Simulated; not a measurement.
# Run report: Ta26N27 (charge −1), single-point calculation (part 1 of 3)

The run: single-point calculation of Ta26N27 (defect cell, 53 atoms in the cell, total charge −1). Method and program: DFT PBE, scalar-relativistic, plane waves, PAW, spin-polarised.

The structure derives from an entry of the Crystallography Open Database.

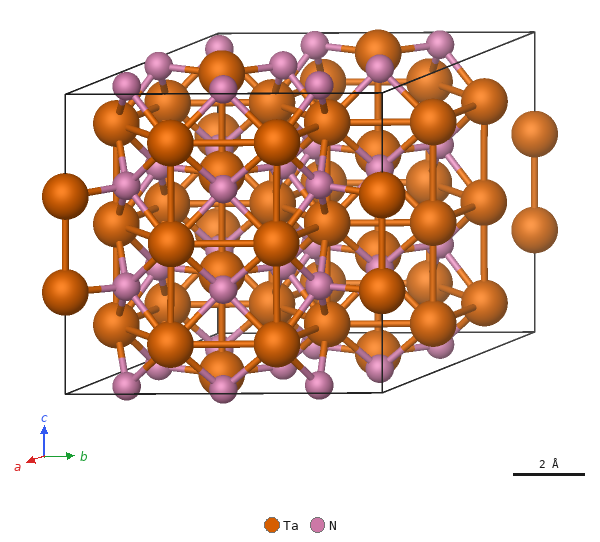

Figure 1. The input geometry (ball-and-stick view of the cell of the calculation, seen at an oblique angle). An atom can appear more than once, as a periodic image.

### Results in brief

| quantity | value |
| --- | --- |
| outcome | converged |
| electrons treated | 474 |
| free energy | −268647.1261 eV |
| Fermi energy | 18.833 eV |
| gap on the k-point mesh | none (metallic) |
| net moment of the cell | 0.00 μB |
| integrated absolute moment | 0.00 μB |
| largest force (length of the vector) | 0.118 eV/Å |
| hardware | 8 threads of Intel Xeon @ 2.50GHz (Skylake/Cascade Lake), 189 GiB of memory available, shared host |
| wall time | 5.6 min (CPU time 39 min) |
| peak memory | 6.7 GiB |

The program warns: some starting moments were not kept; the structure was made exactly symmetric. The cell is charged and computed with a neutralising background, so its energy and pressure depend on the cell and aren't those of a real crystal. Spin–orbit coupling is left out, which matters for Ta.

### Input
```yaml
crystal:
  lattice:
    - [7.7865, 4.495538, 0.0]
    - [-7.7865, 4.495538, 0.0]
    - [0.0, 0.0, 8.724]
  atoms:
    - { symbol: Ta, position: [0.0003877918, 0.000108644, 0.3401915561] }
    - { symbol: Ta, position: [0.0003920472, 0.0001065264, 0.6598617335] }
    - { symbol: Ta, position: [0.3337284742, 0.6667730691, 2.97471e-05] }
    - { symbol: Ta, position: [0.333722188, 0.6667769164, 0.333113297] }
    - { symbol: Ta, position: [0.3337238561, 0.6667756067, 0.6669384139] }
    - { symbol: Ta, position: [0.6670561483, 0.3334431517, 2.4374e-05] }
    - { symbol: Ta, position: [0.6670552914, 0.3334396977, 0.3335294568] }
    - { symbol: Ta, position: [0.6670596538, 0.3334391853, 0.666520016] }
    - { symbol: Ta, position: [0.3331182002, 0.3310723678, 0.164178515] }
    - { symbol: Ta, position: [0.3346785669, 0.3341045543, 0.5000200431] }
    - { symbol: Ta, position: [0.3331183228, 0.3310731236, 0.8358614108] }
    - { symbol: Ta, position: [0.6694267979, 0.0018730031, 0.164175494] }
    - { symbol: Ta, position: [0.6663955599, 0.0004038446, 0.5000188698] }
    - { symbol: Ta, position: [0.6694275074, 0.0018720977, 0.8358634519] }
    - { symbol: Ta, position: [-0.0013826489, 0.6673739815, 0.1641783903] }
    - { symbol: Ta, position: [9.641e-05, 0.6658186735, 0.5000205616] }
    - { symbol: Ta, position: [-0.001380359, 0.6673739344, 0.8358633224] }
    - { symbol: Ta, position: [0.3331228342, 1.0018775729, 0.1641790844] }
    - { symbol: Ta, position: [0.3346791675, 1.000403976, 0.5000208999] }
    - { symbol: Ta, position: [0.3331221334, 1.0018759467, 0.8358627433] }
    - { symbol: Ta, position: [0.6694276204, 0.6673768842, 0.1641783966] }
    - { symbol: Ta, position: [0.6663966287, 0.6658207832, 0.5000195871] }
    - { symbol: Ta, position: [0.6694300789, 0.6673794641, 0.8358614159] }
    - { symbol: Ta, position: [-0.0013789262, 0.3310699728, 0.164175818] }
    - { symbol: Ta, position: [9.17379e-05, 0.3341031483, 0.5000200302] }
    - { symbol: Ta, position: [-0.0013778056, 0.3310694162, 0.8358647242] }
    - { symbol: "N", position: [0.2020511887, 0.7984455385, 2.32734e-05], spin: 0.2 }
    - { symbol: "N", position: [0.2027605107, 0.7977387522, 0.3339158241] }
    - { symbol: "N", position: [0.2027634361, 0.7977374312, 0.6661261813] }
    - { symbol: "N", position: [0.5361001699, 0.4643882944, 2.07296e-05] }
    - { symbol: "N", position: [0.5361591759, 0.464339211, 0.3324541826] }
    - { symbol: "N", position: [0.5361628504, 0.4643382983, 0.6675914017] }
    - { symbol: "N", position: [0.8696771924, 0.1308140732, 2.32704e-05], spin: 0.2 }
    - { symbol: "N", position: [0.8702735406, 0.13022439, 0.3317498742] }
    - { symbol: "N", position: [0.8702771248, 0.1302220496, 0.6682954989] }
    - { symbol: "N", position: [0.2618194472, 0.1308202629, 2.35407e-05], spin: 0.2 }
    - { symbol: "N", position: [0.2606168036, 0.1302246139, 0.3317514223] }
    - { symbol: "N", position: [0.2606190888, 0.130224859, 0.6682947177] }
    - { symbol: "N", position: [0.5970743493, 0.7984461119, 2.13878e-05], spin: 0.2 }
    - { symbol: "N", position: [0.5956448588, 0.7977366132, 0.3339212215] }
    - { symbol: "N", position: [0.5956475899, 0.7977379532, 0.6661237449] }
    - { symbol: "N", position: [-0.0710438298, 0.464391737, 2.27009e-05] }
    - { symbol: "N", position: [-0.0711503225, 0.4643380818, 0.3324504973] }
    - { symbol: "N", position: [-0.0711474773, 0.4643385693, 0.6675938117] }
    - { symbol: "N", position: [0.2020515756, 0.4034268954, 2.17892e-05], spin: 0.2 }
    - { symbol: "N", position: [0.2027606316, 0.4048535239, 0.3339206394] }
    - { symbol: "N", position: [0.2027612879, 0.4048530502, 0.6661236352] }
    - { symbol: "N", position: [0.5361010833, 0.0715409604, 2.17901e-05] }
    - { symbol: "N", position: [0.5361582309, 0.0716455837, 0.3324484077] }
    - { symbol: "N", position: [0.5361598995, 0.071645436, 0.6675964435] }
    - { symbol: "N", position: [0.8696759912, 0.7386792415, 2.38011e-05], spin: 0.2 }
    - { symbol: "N", position: [0.8702751361, 0.7398806937, 0.3317541562] }
    - { symbol: "N", position: [0.8702764868, 0.7398799542, 0.6682916224] }
magnetization:
  spin_polarized: true
total_charge: -1
basis:
  ecutwfc: 420
  fft_grid_basis: typed
kpoints:
  mp_grid: { grid: [3, 3, 2] }
hamiltonian:
  xc: pbe
  pseudopotentials: { kind: paw }
scf:
  occupations: { method: gaussian, width: 0.05 }
output:
  forces: true
  stress: false
  eigenvalues: true
  bader: true
  write_density: true
  volumetric_format: npy
  populations: true
```

Launched with:
```bash
dft run input.yaml --threads 8 --pin off --max-ram 16384MiB --backend cpu --events-out ev --progress --plain --runs-dir out
```

### The program's output
```
Warning: the atoms were moved onto the symmetric positions of the space group found under crystal.symmetry.tolerance 1.0e-5 (fractional; no operation is sought that the atoms, as they stand in a round, miss by more than twice it, and no atom is moved by as much as it), and the run uses the moved positions. Before a round's move an operation carried an atom to 1.70e-4 Å from where it should land, the largest such distance. Atom 2 (counting from 0) moved farthest, by 8.59e-5 Å; the longest move in fractions of the cell, of whichever atom, is 0.93 of the tolerance, in 1 round. To run the atoms as typed, lower crystal.symmetry.tolerance until the operations that they miss are no longer found, or set crystal.symmetry.detect: false (a key that needs symmetry detection or time reversal refuses this as the deck is read). The positions used, in the order of the run's atom list: position: [0.00038987353962263856, 0.00010788154339624276, 0.34018711731320755]; position: [0.00038987353962263856, 0.00010788154339624276, 0.6598572947132075]; position: [0.333723206872956, 0.666774548210063, 2.2206013207544664e-5]; position: [0.333723206872956, 0.6667745482100629, 0.33310964756320754]; position: [0.333723206872956, 0.6667745482100629, 0.6669347644632075]; position: [0.6670565402062892, 0.33344121487672956, 2.2206013207544664e-5]; position: [0.6670565402062892, 0.33344121487672956, 0.3335269264132075]; position: [0.6670565402062892, 0.33344121487672956, 0.6665174856132076]; position: [0.33312021876462267, 0.33107066487672954, 0.1641795918298742]; position: [0.33467953567295594, 0.33410262187672957, 0.5000222060132076]; position: [0.33312021876462267, 0.33107066487672954, 0.8358648201965408]; position: [0.6694270902062893, 0.0018754434350628931, 0.1641795918298742]; position: [0.6663951332062893, 0.000402803343396252, 0.5000222060132076]; position: [0.6694270902062893, 0.0018754434350628931, 0.8358648201965408]; position: [-0.0013776883520440742, 0.6673775363183962, 0.1641795918298742]; position: [9.495173962264073e-5, 0.6658182194100629, 0.5000222060132076]; position: [-0.0013776883520440263, 0.6673775363183962, 0.8358648201965408]; position: [0.33312021876462267, 1.001875443435063, 0.1641795918298742]; position: [0.334679535672956, 1.0004028033433963, 0.5000222060132076]; position: [0.33312021876462267, 1.001875443435063, 0.8358648201965408]; position: [0.6694270902062893, 0.6673775363183962, 0.1641795918298742]; position: [0.6663951332062893, 0.6658182194100629, 0.5000222060132076]; position: [0.6694270902062893, 0.6673775363183962, 0.8358648201965408]; position: [-0.0013776883520440048, 0.33107066487672954, 0.1641795918298742]; position: [9.495173962263933e-5, 0.33410262187672957, 0.5000222060132076]; position: [-0.00137768835204402, 0.33107066487672954, 0.8358648201965408]; position: [0.20204957292295597, 0.7984481821600629, 2.2206013207544664e-5]; position: [0.20276169760628932, 0.7977360574767296, 0.3339195599465409]; position: [0.20276169760628932, 0.7977360574767296, 0.6661248520798743]; position: [0.5361059844896227, 0.46439177059339626, 2.2206013207544664e-5]; position: [0.5361593182479559, 0.4643384368350629, 0.33245077779654086]; position: [0.5361593182479559, 0.4643384368350629, 0.6675936342298742]; position: [0.8696770257896226, 0.13082072929339622, 2.2206013207544664e-5]; position: [0.8702756219812893, 0.1302221331017296, 0.33175114162987424]; position: [0.8702756219812893, 0.1302221331017296, 0.6682932703965409]; position: [0.26181556903962266, 0.13082072929339622, 2.2206013207544664e-5]; position: [0.26061837665628934, 0.1302221331017296, 0.33175114162987424]; position: [0.26061837665628934, 0.1302221331017296, 0.6682932703965409]; position: [0.597070474772956, 0.7984481821600629, 2.2206013207544664e-5]; position: [0.5956462254062893, 0.7977360574767296, 0.3339195599465409]; position: [0.5956462254062893, 0.7977360574767296, 0.6661248520798743]; position: [-0.07104234836037736, 0.46439177059339626, 2.2206013207544664e-5]; position: [-0.07114901587704404, 0.4643384368350629, 0.33245077779654086]; position: [-0.07114901587704398, 0.4643384368350629, 0.6675936342298742]; position: [0.20204957292295597, 0.4034272803100629, 2.2206013207544664e-5]; position: [0.20276169760628932, 0.4048515296767296, 0.3339195599465409]; position: [0.20276169760628932, 0.4048515296767296, 0.6661248520798743]; position: [0.5361059844896227, 0.07154010344339624, 2.2206013207544664e-5]; position: [0.5361593182479559, 0.07164677096006287, 0.33245077779654086]; position: [0.5361593182479559, 0.07164677096006287, 0.6675936342298742]; position: [0.8696770257896226, 0.7386821860433962, 2.2206013207544664e-5]; position: [0.8702756219812893, 0.7398793784267295, 0.33175114162987424]; position: [0.8702756219812893, 0.7398793784267295, 0.6682932703965409]; The lattice was moved too: crystal.lattice keeps the space group found at crystal.symmetry.tolerance 1.0e-5 only nearly: the operation that it misses by the most changes a squared length by the fraction 4.97e-8. The run uses the lattice that is a stretch of the typed one, with no rotation, onto the one that keeps every operation to a double's rounding (on a very oblique basis the stretch itself rounds by more); the deck's lattice vector that moved farthest moved by 1.29e-7 Å. To run the lattice as typed, set crystal.symmetry.tolerance under 4.96e-8, the least fraction by which an operation that the lattice misses changes a squared length (the same key also sets how far an atom may lie from its image, so lowering it can lose operations that the atoms keep only within it), or set crystal.symmetry.detect: false, as for the atoms. crystal.lattice made exact, in Å and degrees: [[7.786500111678288, 4.495537935522512, 0.0], [-7.786500111678288, 4.495537935522512, 0.0], [0.0, 0.0, 8.724]]. Pasted over the deck's crystal.lattice, beside positions in fractional coordinates, it runs the same cell (given as lengths and angles, that cell in the form's own orientation, a rigid turn of the misfit's size from the one run here, for which a checkpoint.post_process_only pass over this run's state can be refused: where this run relaxes nothing, give such a pass this deck's own crystal.lattice, as typed; behind a relaxation, as crystal.lattice, the state's own cell, identity.cell in its checkpoint.json), and a matrix so pasted ends this notice, except on a very skew basis of the lattice, where the rounding of the pasted numbers themselves can read as a misfit: the cell is then moved again, and that move is told again. The lattice as run is in this notice's lattice.as_run_ang field (Run.prep()["deck_notices"] in Python, the deck_notice line of an events file, deck_notices of dft run --dry-run=json, or deck_notices in record.json in the deck's checkpoint.write directory).
Engine: dft, x86_64-unknown-linux-gnu
Pseudopotentials: kind: paw
Pseudopotential: Ta, paw, valence charge 13, recommended cutoff 420 eV (normal), Ta.paw
Pseudopotential: N, paw, valence charge 5, recommended cutoff 420 eV (normal), N.paw
Functional definition: PBE
  parameter kappa = 0.804
  parameter beta = 0.06672455060314922
  exchange = pbe_x(kappa = kappa, mu = beta*pi^2/3)
  correlation = pbe_c(beta = beta)
Crystal: 53 atoms, lattice volume = 610.759 Å³
Basis set: ecut = 420 eV, 11873 PW (Γ), exchange–correlation on 128×128×120 points (8 copies of the dense FFT grid, shifted against one another)
Bands: 291, of which v1, the nominal top of the filled ones, is band 237 counted from 1 (236 counted from 0)
Symmetry: 12 space group operations
Space group: P-6m2 (ITA 187), of the structure as read, at distance tolerance 8.5e-5 Å
Magnetic group: BNS 187.209 (UNI 1439), of the structure as read, at distance tolerance 8.5e-5 Å
k-points: 6 of 18 (time reversal used)
Non-local potential: Ta, projectors of the file, l = 0: 3, l = 1: 2, l = 2: 2, l = 3: 1
Non-local potential: N, projectors of the file, l = 0: 2, l = 1: 2, l = 2: 1
PAW form: soft (Blöchl's): semilocal exchange-correlation on the pseudo side does not see the compensation charge
PAW one-centre angular grid: Ta, 590 points (default); XC on 64 Gauss nodes
PAW one-centre angular grid: N, 110 points (default); XC on 64 Gauss nodes
Initial density: superposition of atomic densities (chi_scale 0.1, normalization cell, long waves kept (reshape's long-wave potential 0.19 eV rms))
Starting moments: Σ|m| = 1.2 μB on 6 of 53 sites
Initial wavefunctions: pseudopotential atomic-orbital guess
Functional: x = pbe(κ = 0.804, μ = 0.2195149727645171), c = pbe(β = 0.06672455060314922)
```
